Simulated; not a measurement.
## TiSe2 (P-3m1): coupling and resistivity by level of theory

Wanted: the spread of λ and resistivity of TiSe2 (P-3m1) over levels of theory. The first relaxation steps of the session are not shown, so no cell shown is the starting entry, unless a step says so.

Program: an electronic-structure code. Level of theory: DFT PBE, scalar-relativistic, plane waves, PAW; PAW set soft_1, in the first sound run; inputs show where later runs differ. Results are calculated unless marked as measured.

### 1. The cell after earlier relaxation steps

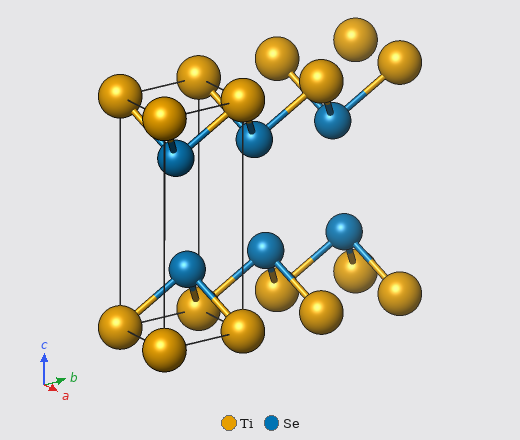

The starting structure, seen slightly off an axis (titanium orange, selenium blue). 1×3×1 cells are drawn. Bonds to atoms that aren't drawn are left out. Some periodic images of atoms are drawn too.

### 2. Relaxing tightly for phonons

Residual forces and stress shift phonon frequencies, so the cell is relaxed again, with tight thresholds and the mesh and smearing of this input. Earlier relaxation steps are not shown.

The input, input.yaml:

```yaml
crystal:
  lattice:
    - [3.5423144203, 0.0, 0.0]
    - [-1.7711572101, 3.0677342762, 0.0]
    - [0.0, 0.0, 6.7190592366]
  atoms:
    - { symbol: Ti, position: [0.0, 0.0, 0.0] }
    - { symbol: Se, position: [0.3333333333, 0.6666666667, 0.2301462317] }
    - { symbol: Se, position: [0.6666666667, 0.3333333333, 0.7698537683] }
kpoints:
  mp_grid: { grid: [9, 9, 4] }
hamiltonian:
  xc: pbe
  pseudopotentials: { kind: paw, paw: { folder: soft_1 } }
scf:
  occupations: { method: methfessel_paxton, width: 0.2 }
output:
  forces: true
  stress: true
  eigenvalues: true
relax:
  adjacent_minimum: "off"
  f_tol: 0.001
  max_steps: 60
  cell: { stress_tol: 0.01 }
```

On the command line:

```bash
$ dft run input.yaml --threads 16 --pin off --max-ram 92160MiB --backend cuda --events-out ev --progress --plain --runs-dir out --max-vram 78GiB
```

Numbers of over 12 decimals in the logs are rounded to 6 here.

Log:

```text
[the first part of the log is left out]
  E_vxc        = -326.623347  (∫ρ·V_xc dr)
  E_paw        = -5301.021288  (= ΣΔE_a)
  E_vpaw       = -547.883106  (= ΣTr[D̂ρ^β])
  E_aug_tail   = -0.000813  (compensation charges beyond the density's cutoff)
  E_ewald      = -4123.086474
  E_smearing   = 0.000455  (= −TS)
  E_closure    = -0.000000  (closes the sum)
  Σ components = -13441.224351   (vs F -13441.224351, Δ=0.00e0)
--- Forces (eV/Å), atoms counted from 1 ---
  atom   1  Ti     0.00000000     0.00000000     0.00000000
  atom   2  Se     0.00000000    -0.00000000    -0.00008405
  atom   3  Se    -0.00000000     0.00000000     0.00008405
  max |Σ_I F_I| component: 4.21e-29 eV/Å
--- Stress (GPa, compression-positive) ---
       -0.000349      -0.000000      -0.000000
        0.000000      -0.000349       0.000000
       -0.000000       0.000000       0.000883
  P = ⅓ Tr σ = 0.0001 GPa (0.001 kbar)
--- Band table (eV; the first three rows and the last of 43) ---
  k-point 0: bands = ["-50.0188", "-39.5906", "-39.5906", "-39.5903", "-39.5903", "-39.5715", "-39.5715", "-39.5712", "-39.5712", "-39.5617", "-39.5614", "-26.2487", "-26.2310", "-26.2310", "-6.0459", "-5.0044", "2.8078", "5.4224", "5.4224", "7.0178", "8.0726", "8.0726", "8.0984", "8.0984", "8.2700", "11.0446", "11.0446"]
  k-point 1: bands = ["-50.0188", "-39.5906", "-39.5906", "-39.5903", "-39.5903", "-39.5715", "-39.5715", "-39.5712", "-39.5712", "-39.5617", "-39.5614", "-26.2487", "-26.2310", "-26.2310", "-5.9999", "-5.0757", "3.0939", "5.4279", "5.4279", "6.2693", "8.0689", "8.0689", "8.0757", "8.0757", "8.5336", "11.0858", "11.0858"]
  k-point 2: bands = ["-50.0188", "-39.5906", "-39.5906", "-39.5903", "-39.5903", "-39.5715", "-39.5715", "-39.5712", "-39.5712", "-39.5616", "-39.5614", "-26.2487", "-26.2310", "-26.2310", "-5.9464", "-5.1541", "3.4866", "5.4334", "5.4334", "5.5708", "8.0487", "8.0487", "8.0698", "8.0698", "8.6618", "11.1269", "11.1269"]
  k-point 42: bands = ["-50.0113", "-39.5897", "-39.5894", "-39.5894", "-39.5890", "-39.5719", "-39.5719", "-39.5715", "-39.5714", "-39.5606", "-39.5606", "-26.2897", "-26.2897", "-26.2272", "-4.4635", "-4.4635", "3.6482", "3.6482", "3.7585", "4.8537", "5.4436", "5.4436", "8.7292", "8.9590", "8.9590", "10.7129", "10.7129"]
--- Relaxed structure (5 steps of the walk, 5 accepted, 1 SCFs on fresh bases) ---
  F+E_penalty+E_count = -13441.22435054 eV   max|allowed force component| = 8.405e-5 eV/Å   (the final SCF, on the basis selected at the relaxed cell)
  cell:  # Å, volume = 73.3264 Å³
    - [3.542846, -2.8871764015373966e-11, 5.387937582492551e-19]
    - [-1.771423, 3.068195, -2.6939687912462417e-19]
    - [1.021983581475473e-18, 0, 6.745666]
  atoms:
    - { symbol: Ti, position: [0, 0, 0] }
    - { symbol: Se, position: [0.333333, 0.666667, 0.229183] }
    - { symbol: Se, position: [0.666667, 0.333333, 0.770817] }
```

It took 3.8 s on 1 × NVIDIA GB200 with 16 threads of Arm Neoverse V2, shared host; peak memory 1.1 GiB; 8.6 s of CPU time.

Step by step:

```csv
step,energy less that of the first step (eV),largest force component (eV/Å),pressure (GPa),volume (Å³)
1,0.0000,0.0026,0.01,73.02
2,0.0000,0.0047,0.01,73.11
3,0.0000,0.0008,0.00,73.10
4,0.0000,0.0001,0.00,73.22
5,0.0000,0.0001,0.00,73.33
6,0.0000,0.0001,0.00,73.33
```

The log counts 1 steps on a newly chosen plane-wave basis, not all of them marked here; energy and pressure can jump at such steps.

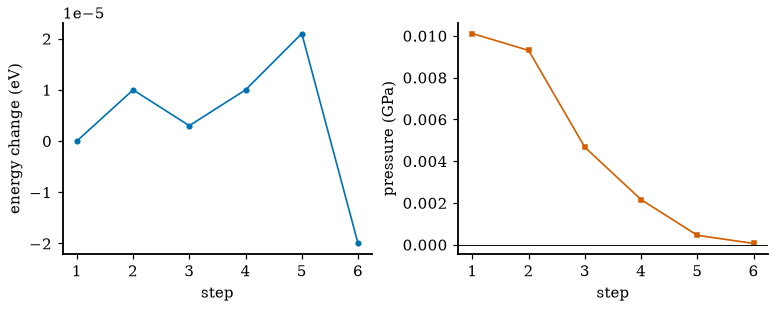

Energy and pressure along the relaxation.

```csv
"conventional cell, symmetrised",before,after,change
a (Å),3.542,3.543,+0.0 %
b (Å),3.542,3.543,+0.0 %
c (Å),6.719,6.746,+0.4 %
volume (Å³/atom),24.34,24.44,+0.4 %
```

The relaxed structure:

```xyz
3
Lattice="3.5428 0.0000 0.0000 -1.7714 3.0682 0.0000 0.0000 0.0000 6.7457" Properties=species:S:1:pos:R:3 pbc="T T T"
Ti    0.0000    0.0000    0.0000
Se    0.0000    2.0455    1.5460
Se    1.7714    1.0227    5.1997
```

This step gave:

- pressure: 6.16e-5 GPa
- volume per atom: 24.44 Å³/atom
- metallic on mesh: yes
- gap on the k-mesh: 0 eV

The largest force is now 8.4e-5 eV/Å and the largest stress component 8.8e-4 GPa.

### 3. Relaxing tightly for phonons (LDA, PAW)

The cell is relaxed at this level, with tight thresholds.

This step: DFT LDA, scalar-relativistic, plane waves, PAW; PAW set soft_1.

input.yaml: that of step 2 with these lines changed.

```diff
@@ -12,4 +12,4 @@
 hamiltonian:
-  xc: pbe
-  pseudopotentials: { kind: paw, paw: { folder: soft_1 } }
+  xc: lda
+  pseudopotentials: { kind: paw, paw: { folder: soft_1 }, xc_functional: pbe }
 scf:
```

Log:

```text
[the first part of the log is left out]
  E_paw        = -5084.889076  (= ΣΔE_a)
  E_vpaw       = -562.410591  (= ΣTr[D̂ρ^β])
  E_aug_tail   = -0.000774  (compensation charges beyond the density's cutoff)
  E_ewald      = -4813.518105
  E_core_change = 4.760670  (= ΣΔE_core)
  E_smearing   = 0.000020  (= −TS)
  E_closure    = -0.000000  (closes the sum)
  Σ components = -13220.330202   (vs F -13220.330202, Δ=0.00e0)
[...]
--- Stress (GPa, compression-positive) ---
        0.000026      -0.000000       0.000000
       -0.000000       0.000026       0.000000
        0.000000       0.000000       0.001074
  P = ⅓ Tr σ = 0.0004 GPa (0.004 kbar)
--- Band table (eV; the first three rows and the last of 43) ---
[...]
--- Relaxed structure (11 steps of the walk, 9 accepted, 2 SCFs on fresh bases) ---
[...]
cell:  # Å, volume = 59.3051 Å³
    - [3.442220, -2.8051731810038668e-11, -2.203713162824838e-17]
    - [-1.721110, 2.981050, 1.1018565814124203e-17]
    - [-4.180001412797526e-17, 0, 5.779414]
  atoms:
    - { symbol: Ti, position: [0, 0, 0] }
    - { symbol: Se, position: [0.333333, 0.666667, 0.265381] }
    - { symbol: Se, position: [0.666667, 0.333333, 0.734619] }
```

Wall time 6.5 s (1 × NVIDIA GB200 with 16 threads); peak memory 1.1 GiB.

Relaxation path:

```csv
step,energy less that of the first step (eV),largest force component (eV/Å),pressure (GPa),volume (Å³)
1,0.0000,0.4571,-5.26,73.02
2,-0.1110,0.2535,1.72,63.24
3,-0.1582,0.0980,0.51,61.58
4,-0.1967,0.1073,0.43,59.66
5,-0.1908,0.0683,0.99,57.74
6,-0.1989,0.0238,-0.11,59.55
7,-0.1992,0.0101,-0.04,59.32
8,-0.1992,0.0004,0.00,59.31
9,-0.1973,0.0010,0.00,59.31
10,-0.1973,0.0015,-0.01,59.31
11,-0.1973,0.0002,0.00,59.31
12,-0.1973,0.0000,0.00,59.31
13,-0.1973,0.0000,0.00,59.31
```

The log counts 2 steps on a newly chosen plane-wave basis, not all of them marked here; energy and pressure can jump at such steps. Relaxation steps 5, 10 were tried and not accepted.

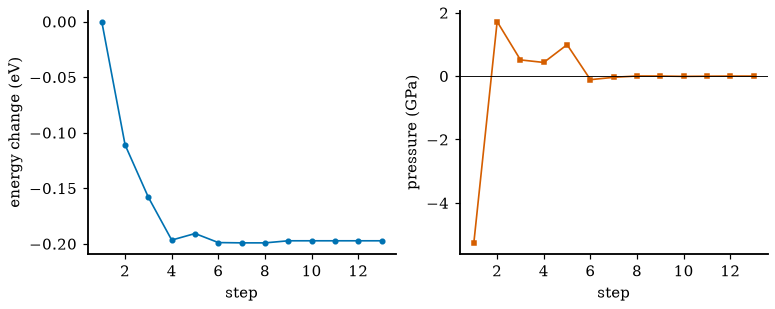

Energy and pressure along the relaxation.

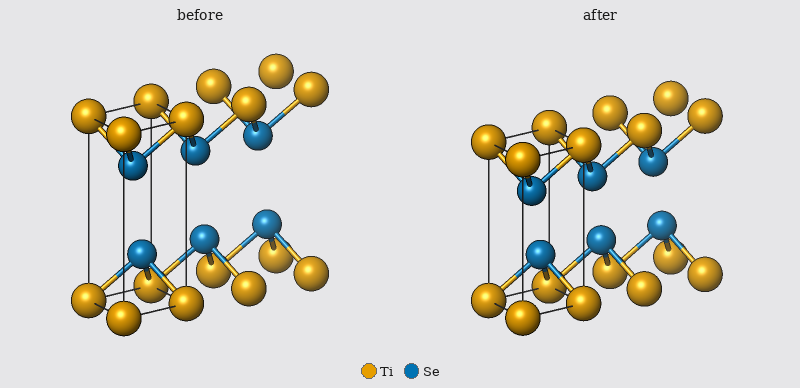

Before and after, at one scale. Bonds to atoms that aren't drawn are left out.

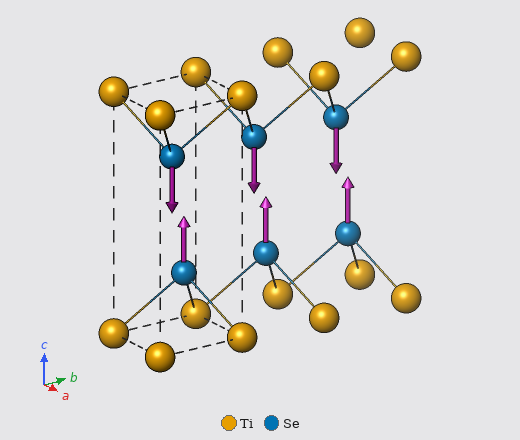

Displacements in the relaxation, exaggerated, measured against the changing cell; the longest in the cell stands for 0.20 Å. Bonds to atoms that aren't drawn are left out. 1×3×1 cells are drawn. Some periodic images of atoms are drawn too.

```csv
cell as run,before,after,change
a (Å),3.542,3.442,-2.8 %
b (Å),3.542,3.442,-2.8 %
c (Å),6.719,5.779,-14.0 %
volume (Å³/atom),24.34,19.77,-18.8 %
```

The atoms that moved most (Å, as changes of fractional coordinates times the final cell):

```csv
atom,dx,dy,dz,length
Se2,0.000,0.000,0.204,0.204
Se3,0.000,0.000,-0.204,0.204
```

Final coordinates:

```xyz
3
Lattice="3.4422 0.0000 0.0000 -1.7211 2.9811 0.0000 0.0000 0.0000 5.7794" Properties=species:S:1:pos:R:3 pbc="T T T"
Ti    0.0000    0.0000    0.0000
Se    0.0000    1.9874    1.5337
Se    1.7211    0.9937    4.2457
```

This step gave:

- pressure: 3.75e-4 GPa
- volume per atom: 19.77 Å³/atom

The largest force is now 3.0e-6 eV/Å and the largest stress component 0.0011 GPa, small enough for phonons.

(Part 1 of 4 ends here.)

[Logs are printed without paths, hosts, clocks, repeated set-up lines and the standing remarks that a program may print on its own settings, such as how far it seeks lower states.]

[Hosts, paths, dates, database ids (printed as entryN), source tags and the programs' standing remarks are cut or masked in the printed files.]
